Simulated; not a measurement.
Start from this file.

```
V Sc Al
1.0
     5.30467    0.00000    0.00000
     0.00000    4.45343    0.00000
     0.00000    0.00000    7.71357
V Sc Al
6 2 4
Cartesian
  0.0000 2.2267 3.8568
  0.0000 0.0000 7.7136
  2.6523 2.2267 3.8568
  1.3262 2.2267 1.2856
  1.3262 0.0000 5.1424
  3.9785 2.2267 6.4280
  2.6523 0.0000 7.7136
  3.9785 0.0000 2.5712
  3.9785 2.2267 1.2856
  3.9785 0.0000 5.1424
  1.3262 0.0000 2.5712
  1.3262 2.2267 6.4280
```

> What does this file describe?

The formula is ScAl2V3. Its lattice is primitive monoclinic, its space group Pm (No. 6). One cell contains 2 Sc, 4 Al, 6 V, 12 atoms in all. Sc takes two kinds of site: 1a with seven V, six Al and one Sc (2.65 to 2.89 Å to V, 2.89 Å to Al, 2.89 Å to Sc); 1a with five V, five Al and one Sc (2.89 Å to V, 2.57 to 2.65 Å to Al, 2.89 Å to Sc). Counting contacts within bonding distance, the coordination numbers are Al 11 and V 11 to 14 (mean 12.5). The bonds build a three-dimensional framework.

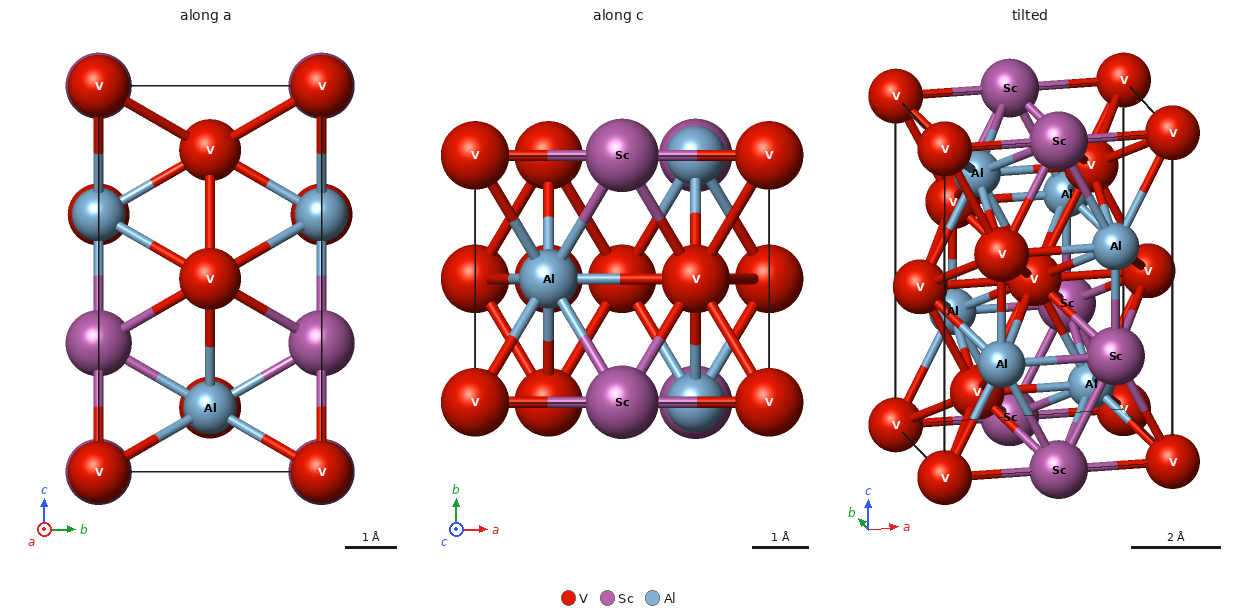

Shown here is a ball-and-stick view of the crystal, taken along the a axis, along the c axis and slightly off an axis. Atoms at the boundary of the conventional unit cell (the box) are drawn once for each face, edge or corner they touch. Colours: scandium pink, aluminium light blue, vanadium red.

Its origin is a structure listed in the Materials Project, with elements exchanged, so it need not be a known form of the compound. Earlier steps of the study, as a rule a relaxation of our own, may have changed the cell and positions, so they can lie some per cent off the listed ones. It was set up as input for a calculation with the program.

Run time: the PBEsol cell relaxation behind this (12 atoms in its input) was stopped at its time limit after 12 min of wall time on 2 threads of Arm Neoverse V1, with a peak memory of 2.6 GiB. The command was `dft run input.yaml --threads 2 --pin off --max-ram 5120MiB --backend cpu --events-out ev --progress --plain --runs-dir out`. The host was shared, so the time is rough. The program was a development build.
